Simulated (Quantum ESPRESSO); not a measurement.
## KI (Fm-3m): thermal conductivity from displaced supercells

Wanted: κ(T) of KI with its sensitivity to mesh, solver and scattering.

What experiment has found for this phase:
- thermal conductivity 2.6 W/m/K near room temperature (given in “Combining the AFLOW GIBBS and Elastic Libraries to efficiently and robustly screen thermo-mechanical properties of solids”, 2017, arXiv:1611.05714)
- thermal conductivity 2.6 W/m/K near room temperature (given in “Predicting the lattice thermal conductivity of solids by solving the Boltzmann transport equation: AFLOW - AAPL an automated, accurate and efficient framework”, 2017, arXiv:1611.05481)

Main program and level: Quantum ESPRESSO 7.5; DFT LDA, scalar-relativistic, plane waves, GBRV ultrasoft pseudopotentials.

## 1. The structure

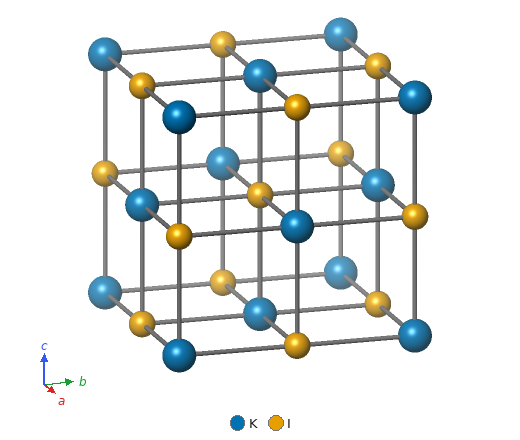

The starting structure, seen slightly off an axis (potassium blue, iodine orange). This picture shows the conventional cell, with its axes. Some periodic images of atoms are drawn too.

## 2. A first coarse run

Before spending time, one coarse run tells the gap and the pressure of the starting cell.

probe.in

```
 &control
    calculation='scf',
    prefix='x',
    outdir='./tmp',
    pseudo_dir='./pseudo',
    tprnfor=.true.,
    tstress=.true.,
    verbosity='high',
 /
 &system
    ibrav=0,
    nat=2,
    ntyp=2,
    ecutwfc=40.0,
    ecutrho=240.0,
    occupations='smearing',
    smearing='gaussian',
    degauss=0.01,
 /
 &electrons
    conv_thr=1.0d-07,
    mixing_beta=0.7,
    electron_maxstep=100,
 /
ATOMIC_SPECIES
 K      39.0983  K.upf
 I     126.9045  I.upf
CELL_PARAMETERS angstrom
     0.000000000    3.532775000    3.532775000
     3.532775000    0.000000000    3.532775000
     3.532775000    3.532775000    0.000000000
ATOMIC_POSITIONS crystal
 K      0.000000000   0.000000000   0.000000000
 I      0.500000000   0.500000000   0.500000000
K_POINTS automatic
 4 4 4 0 0 0
```

Run with:

```console
OMP_NUM_THREADS=1 mpirun -n 8 pw.x -nk 8 -in probe.in > probe.out
```

The program printed:

```text
Program PWSCF v.7.5

     This program is part of the open-source Quantum ESPRESSO suite
     for quantum simulation of materials; please cite
         "P. Giannozzi et al., J. Phys.:Condens. Matter 21 395502 (2009);
         "P. Giannozzi et al., J. Phys.:Condens. Matter 29 465901 (2017);
         "P. Giannozzi et al., J. Chem. Phys. 152 154105 (2020);
     in publications or presentations arising from this work. More details at

     Message from routine setup:
     using ibrav=0 with symmetry is DISCOURAGED, use correct ibrav instead

     G-vector sticks info
     --------------------
     sticks:   dense  smooth     PW     G-vecs:    dense   smooth      PW
     Sum        1483     967    295                37461    20179    3215

     Using Slab Decomposition

     bravais-lattice index     =            0
     lattice parameter (alat)  =       9.4413  a.u.
     unit-cell volume          =     595.0789 (a.u.)^3
     number of atoms/cell      =            2
     number of atomic types    =            2
     number of electrons       =        16.00
     number of Kohn-Sham states=           12
     kinetic-energy cutoff     =      40.0000  Ry
     charge density cutoff     =     240.0000  Ry
     scf convergence threshold =      1.0E-07
     mixing beta               =       0.7000
     number of iterations used =            8  plain     mixing
     Exchange-correlation= SLA  PZ   NOGX NOGC
                           (   1   1   0   0   0   0   0)

     celldm(1)=   9.441258  celldm(2)=   0.000000  celldm(3)=   0.000000
     celldm(4)=   0.000000  celldm(5)=   0.000000  celldm(6)=   0.000000

     crystal axes: (cart. coord. in units of alat)
               a(1) = (   0.000000   0.707107   0.707107 )
               a(2) = (   0.707107   0.000000   0.707107 )
               a(3) = (   0.707107   0.707107   0.000000 )

     reciprocal axes: (cart. coord. in units 2 pi/alat)
               b(1) = ( -0.707107  0.707107  0.707107 )
               b(2) = (  0.707107 -0.707107  0.707107 )
               b(3) = (  0.707107  0.707107 -0.707107 )

     PseudoPot. # 1 for K  read from file:
     ./pseudo/K.upf
     Pseudo is Ultrasoft + core correction, Zval =  9.0
     Using radial grid of  841 points,  6 beta functions with:
                l(1) =   0
                l(2) =   0
                l(3) =   1
                l(4) =   1
                l(5) =   2
                l(6) =   2
     Q(r) pseudized with  6 coefficients,  rinner =    1.500   1.500   1.500
                                                       1.500   1.500

     PseudoPot. # 2 for I  read from file:
     ./pseudo/I.upf
     Pseudo is Ultrasoft + core correction, Zval =  7.0
     Using radial grid of  893 points,  6 beta functions with:
                l(1) =   0
                l(2) =   0
                l(3) =   1
                l(4) =   1
                l(5) =   2
                l(6) =   2
     Q(r) pseudized with  8 coefficients,  rinner =    1.500   1.500   1.500
                                                       1.500   1.500

     atomic species   valence    mass     pseudopotential
     K                 9.00    39.09830     K ( 1.00)
     I                 7.00   126.90450     I ( 1.00)

     48 Sym. Ops., with inversion, found

                                    s                        frac. trans.

      isym =  1     identity

 cryst.   s( 1) = (     1          0          0      )
                  (     0          1          0      )
                  (     0          0          1      )

 cart.    s( 1) = (  1.0000000 -0.0000000  0.0000000 )
                  ( -0.0000000  1.0000000  0.0000000 )
                  ( -0.0000000  0.0000000  1.0000000 )

      isym =  2     180 deg rotation - cart. axis [0,0,1]

 cryst.   s( 2) = (     0          1         -1      )
                  (     1          0         -1      )
                  (     0          0         -1      )

 cart.    s( 2) = ( -1.0000000  0.0000000  0.0000000 )
                  (  0.0000000 -1.0000000  0.0000000 )
                  (  0.0000000 -0.0000000  1.0000000 )

      isym =  3     180 deg rotation - cart. axis [0,1,0]

 cryst.   s( 3) = (     0         -1          1      )
                  (     0         -1          0      )
                  (     1         -1          0      )

 cart.    s( 3) = ( -1.0000000 -0.0000000 -0.0000000 )
                  (  0.0000000  1.0000000 -0.0000000 )
                  (  0.0000000  0.0000000 -1.0000000 )

      isym =  4     180 deg rotation - cart. axis [1,0,0]

 cryst.   s( 4) = (    -1          0          0      )
                  (    -1          0          1      )
                  (    -1          1          0      )

 cart.    s( 4) = (  1.0000000  0.0000000 -0.0000000 )
                  ( -0.0000000 -1.0000000 -0.0000000 )
                  ( -0.0000000 -0.0000000 -1.0000000 )

      isym =  5     180 deg rotation - cart. axis [1,1,0]

 cryst.   s( 5) = (    -1          0          1      )
[...]
cart.    s( 5) = ( -0.0000000  1.0000000 -0.0000000 )
[...]
isym =  6     180 deg rotation - cart. axis [1,-1,0]

 cryst.   s( 6) = (     0         -1          0      )
[...]
cart.    s( 6) = (  0.0000000 -1.0000000 -0.0000000 )
[...]
isym =  7      90 deg rotation - cart. axis [0,0,-1]

 cryst.   s( 7) = (     0          1          0      )
[...]
cart.    s( 7) = (  0.0000000  1.0000000  0.0000000 )
[...]
isym =  8      90 deg rotation - cart. axis [0,0,1]

 cryst.   s( 8) = (     1          0         -1      )
[...]
cart.    s( 8) = ( -0.0000000 -1.0000000  0.0000000 )
[...]
isym =  9     180 deg rotation - cart. axis [1,0,1]

 cryst.   s( 9) = (    -1          1          0      )
[...]
cart.    s( 9) = (  0.0000000  0.0000000  1.0000000 )
[...]
isym = 10     180 deg rotation - cart. axis [-1,0,1]

 cryst.   s(10) = (     0          0         -1      )
[...]
cart.    s(10) = ( -0.0000000  0.0000000 -1.0000000 )
[...]
isym = 11      90 deg rotation - cart. axis [0,1,0]

 cryst.   s(11) = (     0          0          1      )
[...]
cart.    s(11) = ( -0.0000000 -0.0000000  1.0000000 )
[...]
isym = 12      90 deg rotation - cart. axis [0,-1,0]

 cryst.   s(12) = (     1         -1          0      )
[...]
---- Real-time Memory Report at c_bands before calling an iterative solver
            76 MiB given to the printing process from OS
            49 MiB allocation reported by mallinfo(arena+hblkhd)
------------------
     ethr =  7.12E-08,  avg # of iterations =  4.9

     total energy              =    -121.87131799 Ry
     estimated scf accuracy    <       0.00000354 Ry

     iteration #  7     ecut=    40.00 Ry     beta= 0.70
     Davidson diagonalization with overlap

---- Real-time Memory Report at c_bands before calling an iterative solver
            78 MiB given to the printing process from OS
            49 MiB allocation reported by mallinfo(arena+hblkhd)
------------------
     ethr =  2.21E-08,  avg # of iterations =  2.5

     End of self-consistent calculation

          k = 0.0000 0.0000 0.0000 (  2637 PWs)   bands (ev):

   -27.1076 -10.7850 -10.7850 -10.7850  -9.5345   1.0823   1.0823   1.0823
     4.6833   7.3803   7.3803   8.1443

     occupation numbers
     1.0000   1.0000   1.0000   1.0000   1.0000   1.0000   1.0000   1.0000
     0.0000   0.0000   0.0000   0.0000

          k = 0.1768 0.1768-0.1768 (  2548 PWs)   bands (ev):

   -27.1065 -10.8779 -10.7851 -10.7851  -9.3763   0.2750   0.8973   0.8973
     5.8241   7.4232   7.9957   7.9958

     occupation numbers
     1.0000   1.0000   1.0000   1.0000   1.0000   1.0000   1.0000   1.0000
     0.0000   0.0000   0.0000   0.0000

          k =-0.3536-0.3536 0.3536 (  2512 PWs)   bands (ev):

   -27.1053 -10.9563 -10.7859 -10.7859  -9.2310  -0.3030   0.7303   0.7303
     6.3277   8.5291   9.0543   9.0543

     occupation numbers
     1.0000   1.0000   1.0000   1.0000   1.0000   1.0000   1.0000   1.0000
     0.0000   0.0000   0.0000   0.0000

          k = 0.3536 0.0000 0.0000 (  2557 PWs)   bands (ev):

   -27.1061 -10.8524 -10.7940 -10.7940  -9.3914   0.2545   0.8686   0.8686
     6.0579   6.3771   8.7743   8.7771

     occupation numbers
     1.0000   1.0000   1.0000   1.0000   1.0000   1.0000   1.0000   1.0000
     0.0000   0.0000   0.0000   0.0000

          k =-0.1768-0.5303 0.5303 (  2530 PWs)   bands (ev):

   -27.1050 -10.8889 -10.8043 -10.7949  -9.3078   0.0022   0.5153   0.7160
     6.5007   7.5221   8.1728   9.1869

     occupation numbers
     1.0000   1.0000   1.0000   1.0000   1.0000   1.0000   1.0000   1.0000
     0.0000   0.0000   0.0000   0.0000

          k = 0.0000-0.3536 0.3536 (  2548 PWs)   bands (ev):

   -27.1053 -10.9046 -10.8061 -10.7866  -9.2922   0.0022   0.5591   0.7410
     6.9540   7.3818   8.0744   8.6052

     occupation numbers
     1.0000   1.0000   1.0000   1.0000   1.0000   1.0000   1.0000   1.0000
     0.0000   0.0000   0.0000   0.0000

          k =-0.7071 0.0000 0.0000 (  2498 PWs)   bands (ev):

   -27.1046 -10.8327 -10.8029 -10.8029  -9.3913   0.0457   0.7030   0.7030
     5.7786   6.5590   9.0500   9.5757

     occupation numbers
     1.0000   1.0000   1.0000   1.0000   1.0000   1.0000   1.0000   1.0000
     0.0000   0.0000   0.0000   0.0000

          k =-0.7071 0.3536 0.0000 (  2520 PWs)   bands (ev):

   -27.1046 -10.8439 -10.8180 -10.8180  -9.3229   0.3241   0.3241   0.4526
     7.3210   7.3210   7.4707   8.9988

     occupation numbers
     1.0000   1.0000   1.0000   1.0000   1.0000   1.0000   1.0000   1.0000
     0.0000   0.0000   0.0000   0.0000

     the Fermi energy is     3.5480 ev

!    total energy              =    -121.87131884 Ry
     estimated scf accuracy    <       0.00000006 Ry
     smearing contrib. (-TS)   =      -0.00000000 Ry
     internal energy E=F+TS    =    -121.87131884 Ry

     The total energy is F=E-TS. E is the sum of the following terms:
     one-electron contribution =     -29.80354318 Ry
     hartree contribution      =      19.21259168 Ry
     xc contribution           =     -56.35669173 Ry
     ewald contribution        =     -54.92367561 Ry

     convergence has been achieved in   7 iterations

     Forces acting on atoms (cartesian axes, Ry/au):

     atom    1 type  1   force =     0.00000000    0.00000000    0.00000000
     atom    2 type  2   force =    -0.00000000    0.00000000   -0.00000000
     The non-local contrib.  to forces
     atom    1 type  1   force =     0.00000000    0.00000000   -0.00000000
     atom    2 type  2   force =     0.00000000    0.00000000   -0.00000000
     The ionic contribution  to forces
     atom    1 type  1   force =     0.00000000    0.00000000    0.00000000
     atom    2 type  2   force =     0.00000000   -0.00000000    0.00000000
     The local contribution  to forces
     atom    1 type  1   force =     0.00000000    0.00000000    0.00000000
     atom    2 type  2   force =    -0.00000000   -0.00000000   -0.00000000
     The core correction contribution to forces
     atom    1 type  1   force =     0.00000000    0.00000000   -0.00000000
     atom    2 type  2   force =    -0.00000000    0.00000000   -0.00000000
     The Hubbard contrib.    to forces
     atom    1 type  1   force =     0.00000000    0.00000000    0.00000000
     atom    2 type  2   force =     0.00000000    0.00000000    0.00000000
     The SCF correction term to forces
     atom    1 type  1   force =    -0.00000000    0.00000000    0.00000000
     atom    2 type  2   force =    -0.00000000    0.00000000    0.00000000

     Total force =     0.000000     Total SCF correction =     0.000000

     Computing stress (Cartesian axis) and pressure

          total   stress  (Ry/bohr**3)                   (kbar)     P=      -17.84
  -0.00012125   0.00000000   0.00000000          -17.84        0.00        0.00
   0.00000000  -0.00012125   0.00000000            0.00      -17.84        0.00
   0.00000000   0.00000000  -0.00012125            0.00        0.00      -17.84

     kinetic stress (kbar)   4072.45     -0.00      0.00
                               -0.00   4072.45      0.00
                                0.00      0.00   4072.45

     local   stress (kbar)  -3490.70     -0.00      0.00
                               -0.00  -3490.70     -0.00
                                0.00     -0.00  -3490.70

     nonloc. stress (kbar)   3691.26      0.00      0.00
                                0.00   3691.26      0.00
                               -0.00      0.00   3691.26

     hartree stress (kbar)   1583.13      0.00      0.00
                                0.00   1583.13      0.00
                                0.00      0.00   1583.13

     exc-cor stress (kbar)   9349.10      0.00      0.00
                                0.00   9349.10      0.00
                                0.00      0.00   9349.10

     corecor stress (kbar) -10697.32     -0.00      0.00
                               -0.00 -10697.32      0.00
                                0.00      0.00 -10697.32

     ewald   stress (kbar)  -4525.76      0.00     -0.00
                                0.00  -4525.76      0.00
                               -0.00      0.00  -4525.76

     hubbard stress (kbar)      0.00      0.00      0.00
                                0.00      0.00      0.00
                                0.00      0.00      0.00

     DFT-D   stress (kbar)      0.00      0.00      0.00
[...]
XDM     stress (kbar)      0.00      0.00      0.00
[...]
dft-nl  stress (kbar)      0.00      0.00      0.00
                                0.00      0.00      0.00
                                0.00      0.00      0.00

     TS-vdW  stress (kbar)      0.00      0.00      0.00
                                0.00      0.00      0.00
                                0.00      0.00      0.00

     MDB     stress (kbar)      0.00      0.00      0.00
                                0.00      0.00      0.00
                                0.00      0.00      0.00

     3D-RISM stress (kbar)      0.00      0.00      0.00
                                0.00      0.00      0.00
                                0.00      0.00      0.00

     Writing all to output data dir ./tmp/x.save/ :
     XML data file, charge density, pseudopotentials, collected wavefunctions

   JOB DONE.
```

The job ended after 2.2 s (8 MPI ranks of Arm Neoverse V2, shared host).

A gap read on the k-mesh alone can miss the band edges.

This step gave:

| Item | Value |
| --- | --- |
| volume per atom | 44.09 Å³ |
| pressure | -1.784 GPa |
| gap on the k-mesh | 3.601 eV |

The start is under -1.8 GPa at this level and looks like an insulator or semiconductor on this mesh.

[end of part 1 of 5]

[Logs are printed without paths, hosts, clocks, repeated set-up lines and the standing remarks that a program may print on its own settings, such as how far it seeks lower states.]

[Hosts, paths, dates, database ids (printed as entryN), source tags and the programs' standing remarks are cut or masked in the printed files.]

[A step with changed settings may run another functional than the one named; its input shows which.]

[Of the runs on displaced cells, only some may be shown.]
